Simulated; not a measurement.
**Molecular dynamics of InSi2NH8 (part 1 of 2)**

The run: molecular dynamics of InSi2NH8, SMILES N[SiH]([SiH3])[InH2]. Method and program: RKS PBE/def2-SVP.

The geometry comes from this level: PBE0-D4/def2-TZVP. Figures and captions count atoms from 1; the log counts them from 0 in places.

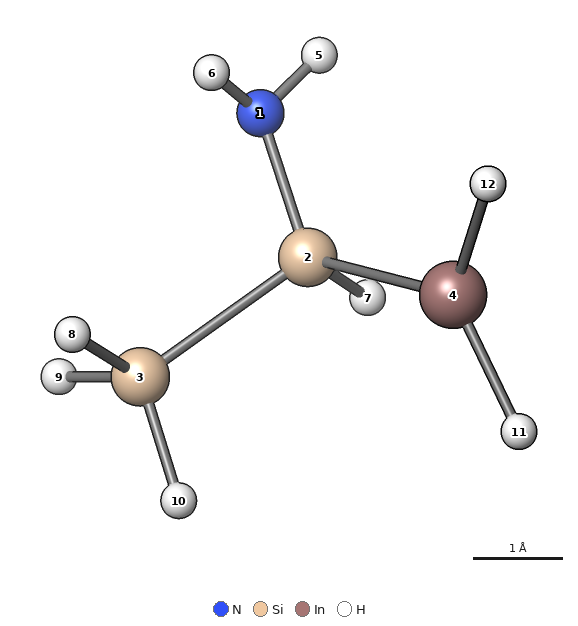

The starting structure (ball-and-stick view, seen at a tilt; atoms are numbered from 1 in the order of the input). Sticks mark near contacts. Bond lengths as drawn: H–In 1.73 to 1.74 Å, H–N 1.01 Å, H–Si 1.49 Å, In–Si 2.59 Å, N–Si 1.74 Å and Si–Si 2.34 Å.

## The input
```yaml
crystal:
  periodic: [false, false, false]
  atoms:
    - {symbol: N, position_ang: [-2.025349, -0.052752, -0.222953]}
    - {symbol: Si, position_ang: [-0.328372, -0.256719, -0.542777]}
    - {symbol: Si, position_ang: [0.630192, -1.392272, 1.268010]}
    - {symbol: In, position_ang: [1.098086, 1.852570, -1.032513]}
    - {symbol: H, position_ang: [-2.625633, 0.200465, -0.993331]}
    - {symbol: H, position_ang: [-2.296145, 0.461278, 0.601666]}
    - {symbol: H, position_ang: [-0.232669, -1.148627, -1.737248]}
    - {symbol: H, position_ang: [0.470141, -0.581599, 2.509727]}
    - {symbol: H, position_ang: [0.018693, -2.728068, 1.506597]}
    - {symbol: H, position_ang: [2.089900, -1.561706, 1.024778]}
    - {symbol: H, position_ang: [2.751336, 1.755356, -1.548599]}
    - {symbol: H, position_ang: [0.449830, 3.452074, -0.833359]}
basis:
  gaussian: {orbitals: def2-SVP}
hamiltonian: {xc: {name: PBE}}
md: {timestep: 1 fs, n_steps: 50, ensemble: nvt_nose_hoover, temperature: 1500, initial_velocities: maxwell_boltzmann, seed: 82}
```

Run on 4 threads of Arm Neoverse V2, 23 GiB of memory available, shared host.

Command:
```bash
dft run in.yaml --threads 4 --pin off --events-out ev --progress --plain --max-ram 10444MiB
```

## What the program printed
```
Functional definition: PBE
  name "PBE"
  cite "Perdew, Burke & Ernzerhof, Phys. Rev. Lett. 77, 3865 (1996) doi:10.1103/PhysRevLett.77.3865"
  parent pbe
  parameter kappa = 0.804
  parameter beta = 0.06672455060314922
  exchange = pbe_x(kappa = kappa, mu = beta*pi^2/3)
  correlation = pbe_c(beta = beta)
1344 factors; their error is unknown
mean field evaluation 1: about -22523.9871 eV, gradient 6.2e1 eV
mean field evaluation 2: about -22457.0537 eV, gradient 1.3e2 eV
mean field evaluation 4: about -22532.0982 eV, gradient 1.2e1 eV
mean field evaluation 8: about -22532.5658 eV, gradient 2.6e-1 eV
mean field evaluation 16: about -22532.4856 eV, gradient 2.7e-4 eV
mean field -22532.48556019 eV, -828.0535712696 hartree, gradient 2.5e-5 eV, S^2 0.000000; 0 other end points of the search recorded, 0 dependent functions left out
the calculation of the forces begins
reference -22532.48561649 eV, -828.0535733386 hartree; 32, 32 occupied and 84, 84 virtual orbitals, 1344 factors
md step     0: t =     0.00 fs  T =  1500.0 K  F+E_penalty+E_count = -22532.48556019 eV  E_kin = 1.938900 eV  conserved = -22530.54666020 eV  (27 SCF iters)
these checks for a lower state are left out or cut short: starts, cluster_reference, orbital_swaps, neighbouring_geometries, increment
1344 factors; their error is unknown
mean field -22532.30219577 eV, -828.0468327516 hartree, gradient 9.9e-6 eV, S^2 0.000000; 0 other end points of the search recorded, 0 dependent functions left out
the calculation of the forces begins
reference -22532.30225233 eV, -828.0468348302 hartree; 32, 32 occupied and 84, 84 virtual orbitals, 1344 factors
md step     1: t =     1.00 fs  T =  1370.4 K  F+E_penalty+E_count = -22532.30219577 eV  E_kin = 1.771325 eV  conserved = -22530.53087481 eV  (28 SCF iters)
[... from here on the SCF iterations and repeated set-up lines of each step are left out, up to the last step ...]
md step     2: t =     2.00 fs  T =  1113.4 K  F+E_penalty+E_count = -22531.95126858 eV  E_kin = 1.439133 eV  conserved = -22530.51217276 eV  (28 SCF iters)
md step     3: t =     3.00 fs  T =   938.9 K  F+E_penalty+E_count = -22531.71745750 eV  E_kin = 1.213612 eV  conserved = -22530.50397636 eV  (28 SCF iters)
md step     4: t =     4.00 fs  T =   945.2 K  F+E_penalty+E_count = -22531.72973885 eV  E_kin = 1.221802 eV  conserved = -22530.50824176 eV  (29 SCF iters)
md step     5: t =     5.00 fs  T =  1079.1 K  F+E_penalty+E_count = -22531.91848542 eV  E_kin = 1.394903 eV  conserved = -22530.52417088 eV  (29 SCF iters)
md step     6: t =     6.00 fs  T =  1165.6 K  F+E_penalty+E_count = -22532.04532067 eV  E_kin = 1.506603 eV  conserved = -22530.53970215 eV  (29 SCF iters)
md step     7: t =     7.00 fs  T =  1080.3 K  F+E_penalty+E_count = -22531.91932975 eV  E_kin = 1.396349 eV  conserved = -22530.52442970 eV  (28 SCF iters)
md step     8: t =     8.00 fs  T =   980.0 K  F+E_penalty+E_count = -22531.77323451 eV  E_kin = 1.266713 eV  conserved = -22530.50847101 eV  (30 SCF iters)
md step     9: t =     9.00 fs  T =   973.6 K  F+E_penalty+E_count = -22531.78940126 eV  E_kin = 1.258412 eV  conserved = -22530.53349962 eV  (29 SCF iters)
md step    10: t =    10.00 fs  T =   879.5 K  F+E_penalty+E_count = -22531.66105590 eV  E_kin = 1.136882 eV  conserved = -22530.52730237 eV  (30 SCF iters)
md step    11: t =    11.00 fs  T =   702.4 K  F+E_penalty+E_count = -22531.41687561 eV  E_kin = 0.907959 eV  conserved = -22530.51265757 eV  (30 SCF iters)
md step    12: t =    12.00 fs  T =   579.3 K  F+E_penalty+E_count = -22531.25448610 eV  E_kin = 0.748791 eV  conserved = -22530.51001933 eV  (30 SCF iters)
md step    13: t =    13.00 fs  T =   556.9 K  F+E_penalty+E_count = -22531.22588132 eV  E_kin = 0.719895 eV  conserved = -22530.51091931 eV  (30 SCF iters)
md step    14: t =    14.00 fs  T =   621.4 K  F+E_penalty+E_count = -22531.31283591 eV  E_kin = 0.803253 eV  conserved = -22530.51524463 eV  (30 SCF iters)
md step    15: t =    15.00 fs  T =   712.9 K  F+E_penalty+E_count = -22531.44084759 eV  E_kin = 0.921455 eV  conserved = -22530.52598180 eV  (30 SCF iters)
md step    16: t =    16.00 fs  T =   723.9 K  F+E_penalty+E_count = -22531.45939033 eV  E_kin = 0.935733 eV  conserved = -22530.53134399 eV  (30 SCF iters)
md step    17: t =    17.00 fs  T =   645.9 K  F+E_penalty+E_count = -22531.33651754 eV  E_kin = 0.834850 eV  conserved = -22530.51049290 eV  (30 SCF iters)
md step    18: t =    18.00 fs  T =   665.7 K  F+E_penalty+E_count = -22531.35921770 eV  E_kin = 0.860531 eV  conserved = -22530.50870135 eV  (30 SCF iters)
md step    19: t =    19.00 fs  T =   807.9 K  F+E_penalty+E_count = -22531.55883394 eV  E_kin = 1.044295 eV  conserved = -22530.52599759 eV  (30 SCF iters)
md step    20: t =    20.00 fs  T =   919.1 K  F+E_penalty+E_count = -22531.69838098 eV  E_kin = 1.187971 eV  conserved = -22530.52366684 eV  (30 SCF iters)
md step    21: t =    21.00 fs  T =   971.5 K  F+E_penalty+E_count = -22531.76323127 eV  E_kin = 1.255779 eV  conserved = -22530.52277702 eV  (30 SCF iters)
md step    22: t =    22.00 fs  T =   976.5 K  F+E_penalty+E_count = -22531.76754114 eV  E_kin = 1.262257 eV  conserved = -22530.52283320 eV  (30 SCF iters)
md step    23: t =    23.00 fs  T =   940.2 K  F+E_penalty+E_count = -22531.71634940 eV  E_kin = 1.215275 eV  conserved = -22530.52090214 eV  (30 SCF iters)
md step    24: t =    24.00 fs  T =   880.2 K  F+E_penalty+E_count = -22531.63750678 eV  E_kin = 1.137698 eV  conserved = -22530.52189420 eV  (30 SCF iters)
md step    25: t =    25.00 fs  T =   788.7 K  F+E_penalty+E_count = -22531.52093769 eV  E_kin = 1.019497 eV  conserved = -22530.52568985 eV  (30 SCF iters)
md step    26: t =    26.00 fs  T =   662.4 K  F+E_penalty+E_count = -22531.34506959 eV  E_kin = 0.856220 eV  conserved = -22530.51507312 eV  (30 SCF iters)
md step    27: t =    27.00 fs  T =   634.4 K  F+E_penalty+E_count = -22531.29461645 eV  E_kin = 0.820025 eV  conserved = -22530.50267709 eV  (30 SCF iters)
md step    28: t =    28.00 fs  T =   780.9 K  F+E_penalty+E_count = -22531.50751154 eV  E_kin = 1.009411 eV  conserved = -22530.52832950 eV  (30 SCF iters)
md step    29: t =    29.00 fs  T =   905.1 K  F+E_penalty+E_count = -22531.66649235 eV  E_kin = 1.169948 eV  conserved = -22530.52943741 eV  (30 SCF iters)
md step    30: t =    30.00 fs  T =   938.0 K  F+E_penalty+E_count = -22531.69841776 eV  E_kin = 1.212439 eV  conserved = -22530.52188622 eV  (28 SCF iters)
md step    31: t =    31.00 fs  T =   929.3 K  F+E_penalty+E_count = -22531.68574393 eV  E_kin = 1.201216 eV  conserved = -22530.52358866 eV  (30 SCF iters)
md step    32: t =    32.00 fs  T =   877.5 K  F+E_penalty+E_count = -22531.61196429 eV  E_kin = 1.134200 eV  conserved = -22530.51997293 eV  (30 SCF iters)
md step    33: t =    33.00 fs  T =   809.7 K  F+E_penalty+E_count = -22531.51738247 eV  E_kin = 1.046613 eV  conserved = -22530.51601707 eV  (29 SCF iters)
md step    34: t =    34.00 fs  T =   759.1 K  F+E_penalty+E_count = -22531.45188939 eV  E_kin = 0.981208 eV  conserved = -22530.51885506 eV  (30 SCF iters)
md step    35: t =    35.00 fs  T =   708.5 K  F+E_penalty+E_count = -22531.38495038 eV  E_kin = 0.915844 eV  conserved = -22530.52011890 eV  (30 SCF iters)
md step    36: t =    36.00 fs  T =   676.3 K  F+E_penalty+E_count = -22531.33013235 eV  E_kin = 0.874233 eV  conserved = -22530.50969341 eV  (30 SCF iters)
md step    37: t =    37.00 fs  T =   733.7 K  F+E_penalty+E_count = -22531.41311597 eV  E_kin = 0.948345 eV  conserved = -22530.52150575 eV  (30 SCF iters)
md step    38: t =    38.00 fs  T =   784.7 K  F+E_penalty+E_count = -22531.48445800 eV  E_kin = 1.014323 eV  conserved = -22530.53014671 eV  (29 SCF iters)
md step    39: t =    39.00 fs  T =   748.7 K  F+E_penalty+E_count = -22531.42032944 eV  E_kin = 0.967734 eV  conserved = -22530.51602070 eV  (30 SCF iters)
md step    40: t =    40.00 fs  T =   718.7 K  F+E_penalty+E_count = -22531.37718881 eV  E_kin = 0.928994 eV  conserved = -22530.51499142 eV  (30 SCF iters)
md step    41: t =    41.00 fs  T =   725.8 K  F+E_penalty+E_count = -22531.38405652 eV  E_kin = 0.938148 eV  conserved = -22530.51613093 eV  (30 SCF iters)
md step    42: t =    42.00 fs  T =   759.8 K  F+E_penalty+E_count = -22531.42181439 eV  E_kin = 0.982118 eV  conserved = -22530.51355275 eV  (30 SCF iters)
md step    43: t =    43.00 fs  T =   832.0 K  F+E_penalty+E_count = -22531.51475414 eV  E_kin = 1.075465 eV  conserved = -22530.51715285 eV  (30 SCF iters)
md step    44: t =    44.00 fs  T =   901.6 K  F+E_penalty+E_count = -22531.60975862 eV  E_kin = 1.165439 eV  conserved = -22530.52666069 eV  (29 SCF iters)
md step    45: t =    45.00 fs  T =   892.0 K  F+E_penalty+E_count = -22531.59139782 eV  E_kin = 1.153034 eV  conserved = -22530.52544357 eV  (29 SCF iters)
md step    46: t =    46.00 fs  T =   831.2 K  F+E_penalty+E_count = -22531.49921870 eV  E_kin = 1.074402 eV  conserved = -22530.51655422 eV  (28 SCF iters)
md step    47: t =    47.00 fs  T =   783.9 K  F+E_penalty+E_count = -22531.44322064 eV  E_kin = 1.013322 eV  conserved = -22530.52610756 eV  (30 SCF iters)
md step    48: t =    48.00 fs  T =   714.4 K  F+E_penalty+E_count = -22531.33977479 eV  E_kin = 0.923488 eV  conserved = -22530.51674941 eV  (29 SCF iters)
md step    49: t =    49.00 fs  T =   692.2 K  F+E_penalty+E_count = -22531.30044516 eV  E_kin = 0.894779 eV  conserved = -22530.51022920 eV  (30 SCF iters)
these checks for a lower state are left out or cut short: starts, cluster_reference, orbital_swaps, neighbouring_geometries, increment
1344 factors; their error is unknown
mean field -22531.40561548 eV, -828.0138840338 hartree, gradient 7.9e-6 eV, S^2 0.000000; 0 other end points of the search recorded, 0 dependent functions left out
the calculation of the forces begins
reference -22531.40567168 eV, -828.0138860990 hartree; 32, 32 occupied and 84, 84 virtual orbitals, 1344 factors
1344 factors; their error is unknown
mean field evaluation 416: about -22522.9047 eV, gradient 6.1e1 eV
mean field -22531.40561548 eV, -828.0138840338 hartree, gradient 9.3e-6 eV, S^2 0.000000; 1 other end points of the search recorded, 0 dependent functions left out
the calculation of the forces begins
reference -22531.40567168 eV, -828.0138860990 hartree; 32, 32 occupied and 84, 84 virtual orbitals, 1344 factors
md step    50: t =    50.00 fs  T =   769.3 K  F+E_penalty+E_count = -22531.40561548 eV  E_kin = 0.994438 eV  conserved = -22530.52011487 eV  (30 SCF iters)
```

The run behind this (12 atoms in its input) needed 57 s of wall time on 4 threads of Arm Neoverse V2. The machine was shared with other jobs. The program was a development build.
